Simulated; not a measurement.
# Rb3Tl: a listed cell, distorted in several ways, part 2 of 2

Aim: see how energy, forces, stress and gap of Rb3Tl answer to moves of single atoms, random distortions, further strains and shifts, swapped elements. Nothing is relaxed unless a step says so.

DFT PBE, scalar-relativistic, plane waves, PAW. Earlier steps stand in the parts before.

**6. Random moves and strain, cell strained**

Against the listed cell: strain xx, yy, zz, yz, xz, xy = -3.9, -4.1, -3.9, -0.2, -1.0, +0.4 %; atoms moved by 0.15 Å root mean square, at most 0.23 Å.

File input.yaml:

```yaml
crystal:
  lattice:
    - [-3.033675969, 2.9537953332, 6.0846596758]
    - [2.907560409, -2.9773789429, 6.0341628312]
    - [3.0597628998, 3.0034658737, -6.0962745712]
  atoms:
    - { symbol: Rb, position: [0.2816555815, 0.7498403401, 0.5026033726] }
    - { symbol: Rb, position: [0.7317035446, 0.2570530196, 0.4982177282] }
    - { symbol: Rb, position: [0.4871200986, 0.5041394254, 0.0075525174] }
    - { symbol: Tl, position: [-0.0004776147, -0.0110327851, -0.0083720083] }
basis:
  ecutwfc: 420
kpoints:
  mp_grid: { grid: [8, 8, 10] }
hamiltonian:
  xc: pbe
scf:
  occupations: { method: gaussian, width: 0.1 }
output:
  forces: true
  stress: true
  eigenvalues: true
  populations: true
  write_density: true
  write_potential: true
  elf: true
  volumetric_format: npy
```

Launch:

```
> dft run input.yaml --threads 1 --pin off --max-ram 1331MiB --backend cpu --events-out ev --progress --plain --runs-dir out
```

Standard output (excerpt; [...] marks lines left out):

```text
Warning: RAYON_NUM_THREADS=1 ignored (pool sized by the plan → 1); use --threads N
[...]
Pseudopotentials: kind: paw
Pseudopotential: Rb, paw, valence charge 9, recommended cutoff 420 eV (normal), Rb.paw
Pseudopotential: Tl, paw, valence charge 13, recommended cutoff 420 eV (normal), Tl.paw
Functional definition: PBE
[...]
Crystal: 4 atoms, lattice volume = 215.377 Å³
Basis set: ecut = 420 eV, 4205 PW (Γ), exchange–correlation on 100×100×100 points (8 copies of the dense FFT grid, shifted against one another)
Bands: 24, of which v1, the nominal top of the filled ones, is band 20 counted from 1 (19 counted from 0)
Symmetry: 1 space group operations
Space group: P1 (ITA 1), of the structure as read, at distance tolerance 6.0e-5 Å
k-points: 324 of 640 (time reversal used)
[...]
SCF converged after 7 iterations
Free energy (F): -21245.902913 eV
[...]
E sigma→0 (E₀):  -21245.888953 eV
Entropy (-TS):   -0.027920 eV (-6.980 meV/atom)
Fermi energy:    4.482484 eV
[...]
--- Forces (eV/Å), atoms counted from 1 ---
  atom   1  Rb     0.12462073    -0.13830042    -0.16982704
  atom   2  Rb    -0.09497659     0.13034873    -0.05985195
  atom   3  Rb    -0.07762507     0.00927199     0.16935062
  atom   4  Tl     0.04798946    -0.00131751     0.06033657
[...]
--- Stress (GPa, compression-positive) ---
        0.856792      -0.073187      -0.021709
       -0.073187       0.577169      -0.081851
       -0.021709      -0.081851       0.648328
  P = ⅓ Tr σ = 0.6941 GPa (6.941 kbar)
--- Band table (eV; the first three rows and the last of 324) ---
[... band rows left out ...]
[...]
--- Löwdin populations: 4 sites ---
  site symbol       q [e]
     0     Rb      8.5870
     1     Rb      8.5900
     2     Rb      8.5368
     3     Tl     14.1433
  spilling = 0.003572 (of n_electrons = 40.000000)
```

Wall time 5.3 min (1 thread of Arm Neoverse N1, shared host); peak memory 1.1 GiB.

By site:

```
atom  Löwdin electrons
 Rb1              8.59
 Rb2              8.59
 Rb3              8.54
 Tl4             14.14
```

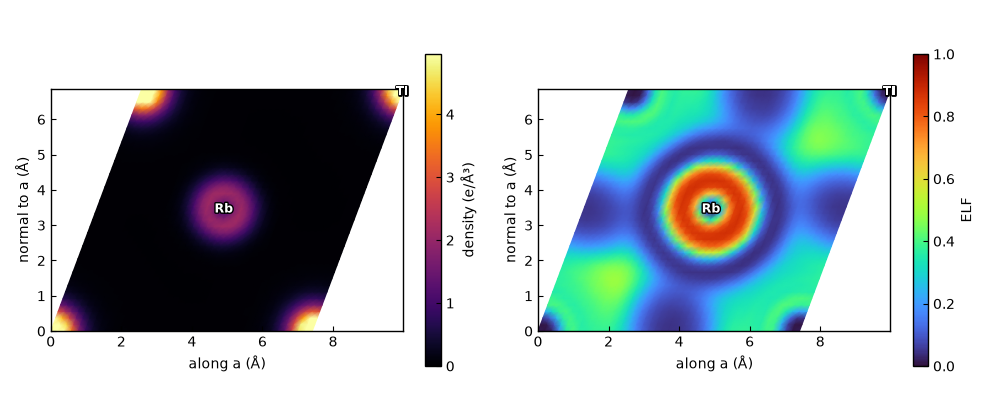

Density (left) and ELF (right) in a lattice plane of the grid's cell (edges 7.41 and 7.33 Å, at 0.008 of the third edge), which holds Rb and Tl. Only atoms in the plane are labelled; the density scale stops at 4.96 e/Å³. Both are smooth fields of the valence electrons: close to the nuclei they are not physical.

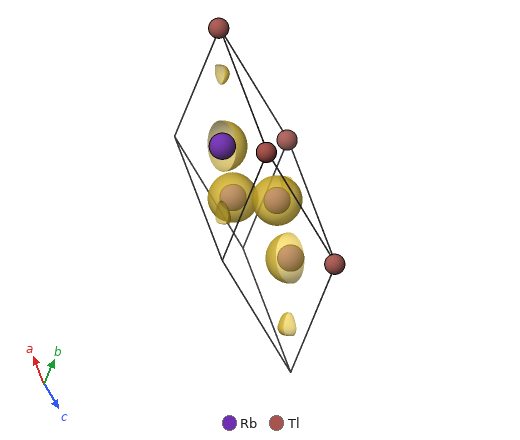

Surface of ELF = 0.43, drawn in one cell.

Maxima of ELF outside the ion cores: 0.49 between the atoms, 2.6 Å from Tl.

**7. Random moves and strain, cell strained**

What differs from the listed cell: strain xx, yy, zz, yz, xz, xy = -0.8, -0.8, +0.7, +0.2, +0.2, +0.0 %; atoms moved by 0.10 Å root mean square, at most 0.12 Å.

File input.yaml:

```yaml
crystal:
  lattice:
    - [-3.064537564, 3.0951514797, 6.3495372612]
    - [3.0926613339, -3.0662710165, 6.3491645908]
    - [3.0661524693, 3.0678859218, -6.3353136727]
  atoms:
    - { symbol: Rb, position: [0.2485383084, 0.7492547591, 0.4867190969] }
    - { symbol: Rb, position: [0.764391927, 0.2556930884, 0.5244349941] }
    - { symbol: Rb, position: [0.4971425039, 0.5117661483, 0.011162141] }
    - { symbol: Tl, position: [-0.0100735322, -0.0167147887, -0.022316232] }
basis:
  ecutwfc: 420
kpoints:
  mp_grid: { grid: [8, 8, 8] }
hamiltonian:
  xc: pbe
scf:
  occupations: { method: gaussian, width: 0.1 }
output:
  forces: true
  stress: true
  eigenvalues: true
```

Launch:

```
> dft run input.yaml --threads 1 --pin off --max-ram 1331MiB --backend cpu --events-out ev --progress --plain --runs-dir out
```

Standard output (excerpt; [...] marks lines left out):

```text
Warning: RAYON_NUM_THREADS=1 ignored (pool sized by the plan → 1); use --threads N
[...]
[... 4 set-up lines as earlier in the session ...]
[...]
Crystal: 4 atoms, lattice volume = 241.000 Å³
Basis set: ecut = 420 eV, 4739 PW (Γ), exchange–correlation on 108×108×108 points (8 copies of the dense FFT grid, shifted against one another)
Bands: 24, of which v1, the nominal top of the filled ones, is band 20 counted from 1 (19 counted from 0)
[... 1 set-up line as earlier in the session ...]
Space group: P1 (ITA 1), of the structure as read, at distance tolerance 6.2e-5 Å
k-points: 260 of 512 (time reversal used)
[...]
SCF iter   1: F=—  HF=-21245.984706 eV  |F-HF|=—  |Δ(HF+E_count)|=         —  Δρ=9.15e-4  dr2=2.87e-3  ethr=1.77e-3  ⟨swp⟩=6.1  Hψ=28041  notcnv=0
[...]
SCF iter   7: F=-21245.984596 eV  HF=-21245.984597 eV  |F-HF|=1.30e-8  |Δ(HF+E_count)|=   2.39e-8  Δρ=2.34e-6  dr2=4.26e-8  ethr=2.50e-10  ⟨swp⟩=6.4  Hψ=28195  notcnv=0
[...]
SCF converged after 7 iterations
Free energy (F): -21245.984596 eV
[...]
E sigma→0 (E₀):  -21245.971406 eV
Entropy (-TS):   -0.026381 eV (-6.595 meV/atom)
Fermi energy:    3.768773 eV
[...]
--- Forces (eV/Å), atoms counted from 1 ---
  atom   1  Rb     0.06516472     0.07149228    -0.04298065
  atom   2  Rb    -0.05373423    -0.09754107    -0.00956622
  atom   3  Rb    -0.05272866     0.00629886     0.03918044
  atom   4  Tl     0.04129092     0.01975151     0.01336555
[...]
--- Stress (GPa, compression-positive) ---
        0.125319       0.014235      -0.057545
        0.014235       0.015149       0.068120
       -0.057545       0.068120      -0.007975
  P = ⅓ Tr σ = 0.0442 GPa (0.442 kbar)
--- Band table (eV; the first three rows and the last of 260) ---
[... band rows left out ...]
[...]
```

Wall time 3.2 min (1 thread of Arm Neoverse N1, shared host); peak memory 1.1 GiB.

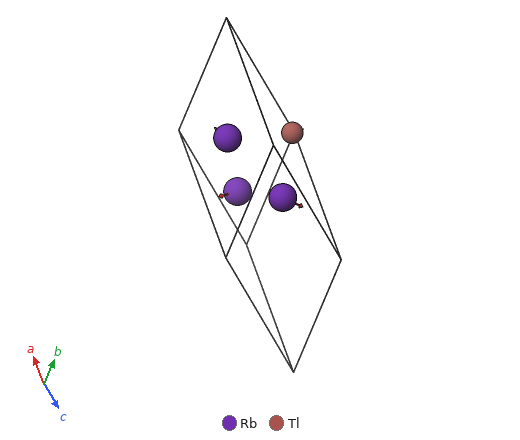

The distorted cell with the forces as red arrows; the longest stands for 0.11 eV/Å.

**8. Random moves and strain, cell strained**

What differs from the listed cell: strain xx, yy, zz, yz, xz, xy = +6.2, +2.6, +0.8, -0.8, -1.0, +1.6 %; atoms moved by 0.03 Å root mean square, at most 0.04 Å.

File input.yaml:

```yaml
crystal:
  lattice:
    - [-3.3085655015, 3.0855370679, 6.3619591535]
    - [3.1847200216, -3.1832766269, 6.3491020233]
    - [3.4099939729, 3.2847050983, -6.410095752]
  atoms:
    - { symbol: Rb, position: [0.2502225061, 0.7465645825, 0.4995781796] }
    - { symbol: Rb, position: [0.7522342469, 0.2542097189, 0.5002559903] }
    - { symbol: Rb, position: [0.5014442838, 0.5034793259, 0.0047269647] }
    - { symbol: Tl, position: [-0.0039010369, -0.0042552372, -0.0045627445] }
basis:
  ecutwfc: 420
kpoints:
  mp_grid: { grid: [8, 6, 8] }
hamiltonian:
  xc: pbe
scf:
  occupations: { method: gaussian, width: 0.1 }
output:
  forces: true
  stress: true
  eigenvalues: true
```

Launch:

```
> dft run input.yaml --threads 1 --pin off --max-ram 1331MiB --backend cpu --events-out ev --progress --plain --runs-dir out
```

Standard output (excerpt; [...] marks lines left out):

```text
Warning: RAYON_NUM_THREADS=1 ignored (pool sized by the plan → 1); use --threads N
[...]
[... 4 set-up lines as earlier in the session ...]
[...]
Crystal: 4 atoms, lattice volume = 266.891 Å³
Basis set: ecut = 420 eV, 5187 PW (Γ), exchange–correlation on 108×108×108 points (8 copies of the dense FFT grid, shifted against one another)
Bands: 24, of which v1, the nominal top of the filled ones, is band 20 counted from 1 (19 counted from 0)
[... 1 set-up line as earlier in the session ...]
Space group: P1 (ITA 1), of the structure as read, at distance tolerance 6.4e-5 Å
k-points: 196 of 384 (time reversal used)
[...]
SCF iter   1: F=—  HF=-21245.965999 eV  |F-HF|=—  |Δ(HF+E_count)|=         —  Δρ=1.12e-3  dr2=6.05e-3  ethr=1.77e-3  ⟨swp⟩=6.2  Hψ=21147  notcnv=0
[...]
SCF iter   7: F=-21245.966033 eV  HF=-21245.966033 eV  |F-HF|=2.03e-8  |Δ(HF+E_count)|=   3.29e-8  Δρ=4.66e-6  dr2=6.83e-8  ethr=2.50e-10  ⟨swp⟩=4.3  Hψ=23741  notcnv=0
[...]
SCF converged after 7 iterations
Free energy (F): -21245.966033 eV
[...]
E sigma→0 (E₀):  -21245.951814 eV
Entropy (-TS):   -0.028439 eV (-7.110 meV/atom)
Fermi energy:    3.195624 eV
[...]
--- Forces (eV/Å), atoms counted from 1 ---
  atom   1  Rb    -0.00265485     0.00364847     0.02757114
  atom   2  Rb     0.00675207    -0.00425175    -0.04157905
  atom   3  Rb    -0.00772125    -0.00234428     0.00742678
  atom   4  Tl     0.00360819     0.00293560     0.00655976
[...]
--- Stress (GPa, compression-positive) ---
       -0.411450      -0.072475       0.031596
       -0.072475      -0.295715       0.031612
        0.031596       0.031612      -0.302645
  P = ⅓ Tr σ = -0.3366 GPa (-3.366 kbar)
--- Band table (eV; the first three rows and the last of 196) ---
[... band rows left out ...]
[...]
```

It took 2.8 min on 1 thread of Arm Neoverse N1, shared host; peak memory 1.1 GiB.

**9. All points side by side**

This closing draws on all 2 parts.

| step | case | energy (meV/atom) | pressure (GPa) | largest force (eV/Å) | gap on the mesh (eV) |
| --- | --- | --- | --- | --- | --- |
| 2 | a single atom displaced | +0.0 | 0.0 | 0.27 | 0.00 |
| 3 | a change within a subgroup | -0.0* | 0.5 | 0.06 | 0.00 |
| 5 | substitution of an element, cell strained: Rb → Cs | n/a | 0.4 | 0.00 | 0.00 |
| 6 | random moves and strain, cell strained | +12.0* | 0.7 | 0.25 | 0.00 |
| 7 | random moves and strain, cell strained | -8.6 | 0.0 | 0.11 | 0.00 |
| 8 | random moves and strain, cell strained | -3.7* | -0.3 | 0.04 | 0.00 |

Energies are counted from step 2, with the smearing taken to zero; a star marks another k mesh, which can shift energies by itself, so starred rows don't rank against the others. Other atoms or functionals have another zero of energy (n/a). A gap of 0.00 means none on the mesh at this level.

In words: Among the distorted cells of the listed formula and level the largest force, 0.27 eV/Å, acts on Rb1 in step 2. The pressure is 0.7 GPa in the smallest cell and -0.3 GPa in the largest; between them shape and moved atoms count too. The distorted cells of the listed formula and level show no gap on the mesh. Spin-orbit coupling is left out for Tl.
